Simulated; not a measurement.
## Run report: Ti, single-point calculation

Ti (P6/mmm, 3 atoms in the cell), computed with DFT PBE, scalar-relativistic, plane waves, PAW, PAW set soft_1, no spin polarisation.

The structure derives from a Materials Project entry. Figures and captions count atoms from 1; the log counts them from 0 in places.

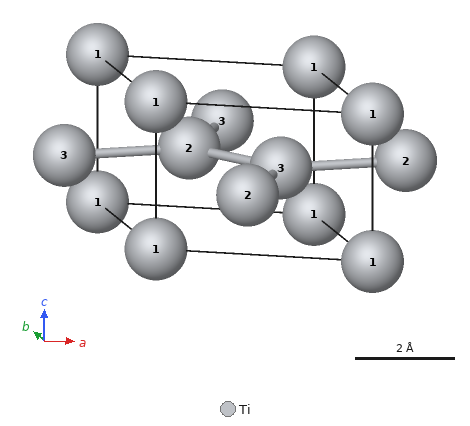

The input geometry (ball-and-stick view of the cell of the calculation, seen slightly off an axis; bonded neighbours outside the cell are drawn too; atoms are numbered from 1 in the order of the input). An atom can appear more than once, as a periodic image.

Input:
```yaml
crystal:
  lattice:
    - [4.5333, 0.0, 0.0]
    - [-2.26665, 3.925952963, 0.0]
    - [0.0, 0.0, 3.0583]
  atoms:
    - { symbol: Ti, position: [0.0, 0.0, 0.0] }
    - { symbol: Ti, position: [0.3333333333, 0.6666666667, 0.5] }
    - { symbol: Ti, position: [0.6666666667, 0.3333333333, 0.5] }
basis:
  ecutwfc: 520.0
kpoints:
  mp_grid: { grid: [12, 12, 14] }
hamiltonian:
  xc: pbe
  pseudopotentials: { kind: paw, paw: { folder: soft_1 } }
scf:
  occupations: { method: gaussian, width: 0.15 }
output:
  forces: true
  stress: true
  eigenvalues: true
  write_density: true
  write_potential: true
  elf: true
  volumetric_format: npy
```

Run as:
```bash
dft run input.yaml --threads 2 --pin off --max-ram 4096MiB --backend cpu --events-out ev --progress --plain --runs-dir out
```

Output:
```
Engine: dft, aarch64-unknown-linux-gnu
Pseudopotentials: kind: paw
Pseudopotential: Ti, paw, valence charge 12, recommended cutoff 420 eV (normal), [file]
Functional definition: PBE
  parameter kappa = 0.804
  parameter beta = 0.06672455060314922
  exchange = pbe_x(kappa = kappa, mu = beta*pi^2/3)
  correlation = pbe_c(beta = beta)
Crystal: 3 atoms, lattice volume = 54.430 Å³
Basis set: ecut = 520 eV, 1445 PW (Γ), exchange–correlation on 72×72×48 points (8 copies of the dense FFT grid, shifted against one another)
Bands: 22, of which v1, the nominal top of the filled ones, is band 18 counted from 1 (17 counted from 0)
Symmetry: 24 space group operations
Space group: P6/mmm (ITA 191), of the structure as read, at distance tolerance 3.8e-5 Å
k-points: 152 of 2016
Non-local potential: Ti, projectors of the file, l = 0: 3, l = 1: 2, l = 2: 3, l = 3: 1
PAW form: soft (Blöchl's): semilocal exchange-correlation on the pseudo side does not see the compensation charge
PAW one-centre angular grid: Ti, 590 points (default); XC on 64 Gauss nodes
Initial density: superposition of atomic densities (chi_scale 0.1, normalization cell)
Initial wavefunctions: pseudopotential atomic-orbital guess
Functional: x = pbe(κ = 0.804, μ = 0.2195149727645171), c = pbe(β = 0.06672455060314922)
SCF iter   1: F=—  HF=-7499.534816 eV  |F-HF|=—  |Δ(HF+E_count)|=         —  Δρ=6.29e-2  dr2=2.74e0  ethr=3.10e-3  ⟨swp⟩=3.0  Hψ=11194  notcnv=0
preconditioner: auto → none  [metal: Δε(μ)=0.002 eV  Ē_g=2.628 eV  σ=0.150 eV  W_gap=0.01  n_scr=8 (ndim 8)  ℏωp=17.4 eV  f_vac=0.000  D(μ)=2.89/eV (n_scr^D=26)  sad-step TF]
SCF iter   2: F=—  HF=-7499.004460 eV  |F-HF|=—  |Δ(HF+E_count)|=   5.30e-1  Δρ=3.18e-2  dr2=8.07e-1  ethr=3.10e-3  ⟨swp⟩=2.2  Hψ=6072  notcnv=0
SCF iter   3: F=—  HF=-7498.846910 eV  |F-HF|=—  |Δ(HF+E_count)|=   1.58e-1  Δρ=7.18e-3  dr2=4.78e-2  ethr=2.24e-3  ⟨swp⟩=2.2  Hψ=4836  notcnv=0
SCF iter   4: F=—  HF=-7498.845538 eV  |F-HF|=—  |Δ(HF+E_count)|=   1.37e-3  Δρ=1.53e-3  dr2=1.01e-3  ethr=1.33e-4  ⟨swp⟩=1.9  Hψ=4465  notcnv=0
SCF iter   5: F=—  HF=-7498.845571 eV  |F-HF|=—  |Δ(HF+E_count)|=   3.30e-5  Δρ=3.85e-4  dr2=6.87e-5  ethr=2.81e-6  ⟨swp⟩=2.0  Hψ=5847  notcnv=0
SCF iter   6: F=—  HF=-7498.845559 eV  |F-HF|=—  |Δ(HF+E_count)|=   1.23e-5  Δρ=1.28e-4  dr2=1.58e-5  ethr=1.91e-7  ⟨swp⟩=2.0  Hψ=5007  notcnv=0
SCF iter   7: F=—  HF=-7498.845559 eV  |F-HF|=—  |Δ(HF+E_count)|=   8.81e-8  Δρ=4.99e-5  dr2=2.34e-6  ethr=4.39e-8  ⟨swp⟩=2.0  Hψ=4030  notcnv=0
SCF iter   8: F=—  HF=-7498.845559 eV  |F-HF|=—  |Δ(HF+E_count)|=   1.89e-7  Δρ=1.48e-5  dr2=2.11e-7  ethr=6.49e-9  ⟨swp⟩=1.6  Hψ=3521  notcnv=0
SCF iter   9: F=-7498.845559 eV  HF=-7498.845559 eV  |F-HF|=5.91e-11  |Δ(HF+E_count)|=   1.34e-8  Δρ=4.25e-7  dr2=1.03e-10  ethr=2.78e-10  ⟨swp⟩=6.6  Hψ=16679  notcnv=0
the search or the solves at the SCF's close seem to have found levels that the self-consistency loop had missed (the run counts 8). By its estimate they hold under 1e-12 electrons; where the run keeps them, the occupations were computed again with them
SCF 1 converged in 9 iterations: F = -7498.845559 eV  dr2 = 1.03e-10
  greatest PAW one-centre occupation: 0.999 electrons in one spin orbital (limit 2), on the Ti atom at site 0 (counted from 0), in its partial waves of l = 0
```

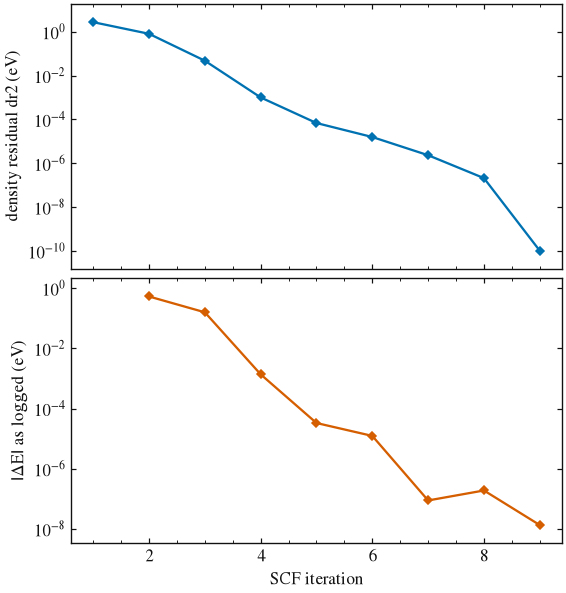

Convergence of the self-consistent field: density residual dr2 and size of the energy change against the SCF iteration. The residual falls at every step.

```
SCF converged after 9 iterations
Free energy (F): -7498.845559 eV
Harris-Foulkes:  -7498.845559 eV  (|F-HF|=5.91e-11)
Internal energy: -7498.808456 eV  (E = F + TS)
E sigma→0 (E₀):  -7498.827007 eV
Entropy (-TS):   -0.037103 eV (-12.368 meV/atom)
Fermi energy:    12.558408 eV
--- Per-component energies (eV) ---
  E_band       = -502.576552
  E_kinetic    = 840.634199
  E_local      = -2716.450580  (includes V_loc(G=0)·N_el)
  E_nonlocal   = 181.662701
  E_hartree    = 1073.878447
  E_xc         = -347.317535
  E_vxc        = -434.797551  (∫ρ·V_xc dr)
  E_paw        = -3126.343316  (= ΣΔE_a)
  E_vpaw       = -521.382619  (= ΣTr[D̂ρ^β])
  E_aug_tail   = -0.000087  (compensation charges beyond the density's cutoff)
  E_ewald      = -3404.872285
  E_smearing   = -0.037103  (= −TS)
  E_closure    = -0.000000  (closes the sum)
  Σ components = -7498.845559   (vs F -7498.845559, Δ=0.00e0)
--- Forces (eV/Å), atoms counted from 1 ---
  atom   1  Ti    -0.00000000     0.00000000     0.00000000
  atom   2  Ti     0.00000000    -0.00000000     0.00000000
  atom   3  Ti     0.00000000     0.00000000    -0.00000000
  max |Σ_I F_I| component: 1.30e-16 eV/Å
--- Stress (GPa, compression-positive) ---
       -1.115578       0.000000       0.000000
        0.000000      -1.115578      -0.000000
        0.000000      -0.000000     -14.473336
  P = ⅓ Tr σ = -5.5682 GPa (-55.682 kbar)
--- Band table (eV; the first three rows and the last of 152) ---
  k-point 0: bands = ["-44.4837", "-44.1568", "-43.9686", "-20.7931", "-20.7931", "-20.6457", "-20.6457", "-20.5292", "-20.2757", "-20.1698", "-20.0341", "-20.0341", "6.5683", "10.6459", "11.9464", "11.9464", "12.0557", "12.0557", "12.9561", "13.6066", "13.8077", "13.8077"]
  k-point 1: bands = ["-44.4822", "-44.1561", "-43.9676", "-20.7905", "-20.7905", "-20.6443", "-20.6443", "-20.5384", "-20.2889", "-20.1797", "-20.0348", "-20.0348", "6.6653", "10.7030", "11.8588", "11.8588", "11.9848", "11.9848", "13.0732", "13.6730", "13.6807", "13.6807"]
  k-point 2: bands = ["-44.4782", "-44.1540", "-43.9647", "-20.7830", "-20.7830", "-20.6402", "-20.6402", "-20.5641", "-20.3260", "-20.2073", "-20.0369", "-20.0369", "6.9505", "10.8537", "11.6331", "11.6331", "11.8045", "11.8045", "13.4161", "13.5916", "13.5916", "13.8704"]
  k-point 151: bands = ["-44.4539", "-44.0458", "-44.0458", "-20.8685", "-20.7831", "-20.7831", "-20.5306", "-20.4122", "-20.4122", "-20.3355", "-20.3355", "-19.9684", "10.0960", "11.1912", "11.1912", "11.2519", "11.4510", "11.4510", "13.0726", "13.0726", "13.1773", "13.1773"]
```

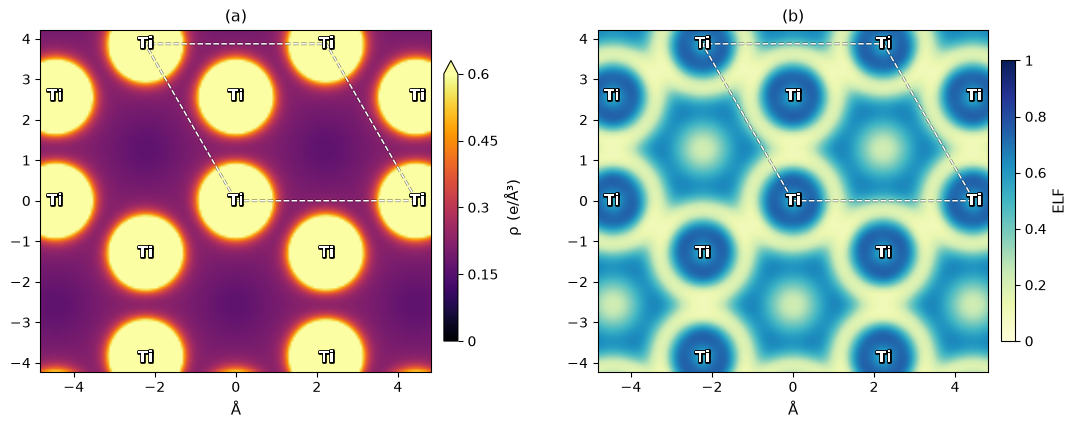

(a) valence charge density (pseudo); (b) electron localisation function on the (001) plane of the conventional cell. The section cuts through Ti sites. Ti–Ti (2.58 Å): ρ at the midpoint is about 0.23 e/Å³; the ELF is about 0.10 at the midpoint; no shared electron pair. Away from the nuclei the density in this plane falls to 0.16 e/Å³ at its lowest. 5. The strong features right at Ti lie inside the PAW spheres (semicore, d or f shells) and say nothing about bonding. In a PAW calculation such maps are meaningful between the atoms, not at the nuclei.

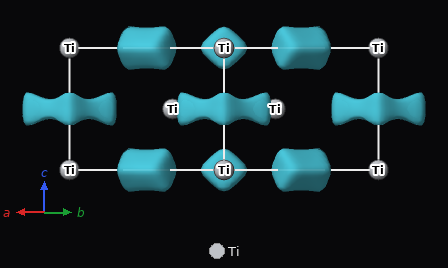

Isosurface of the electron localisation function at 0.55 (cyan), seen along [110]. Core shells and regions of very low density are left out. Sticks mark near contacts. The outline is the cell set on symmetry axes. Values along the shortest contacts: Ti–Ti (2.58 Å): the ELF is about 0.10 at the midpoint (no shared electron pair).

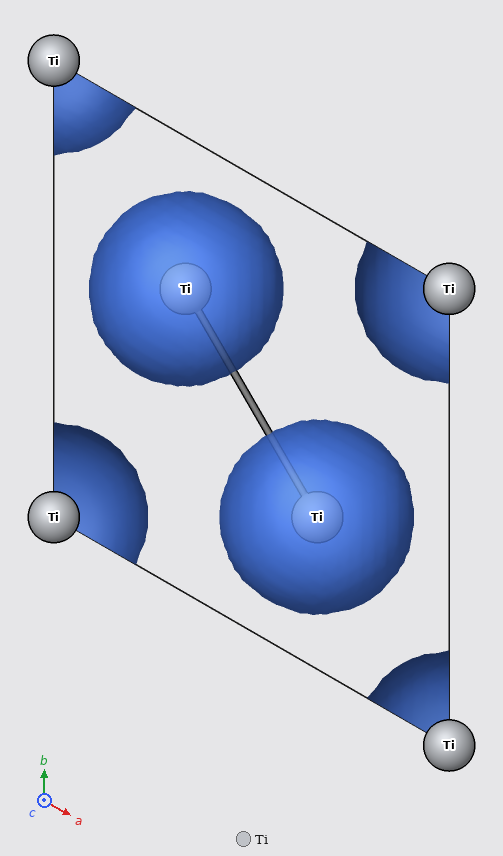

Isosurface of the valence electron density at 0.5 e/Å³ (blue), seen along the c axis. Sticks mark near contacts. The outline is the cell set on symmetry axes. At this value the density breaks into separate islands; it holds about 75 % of the electrons treated as valence (semicore included). It is pinched off along the Ti–Ti (2.58 Å) contacts. On the grid the lowest density along these lines, outside the cores, is 0.23 e/Å³ (Ti–Ti, 2.58 Å).

Key numbers:

```csv
quantity,value
outcome,converged
space group (tolerance 0.01 Å),P6/mmm (191)
electrons treated,36
free energy,−7498.8456 eV
Fermi energy,12.558 eV
gap on the k-point mesh,none (metallic)
pressure,−5.57 GPa
largest force (length of the vector),under 0.001 eV/Å
hardware,"2 threads of Arm Neoverse N1, 98 GiB of memory available, shared host"
wall time,16 s (CPU time 32 s)
peak memory,0.46 GiB
```
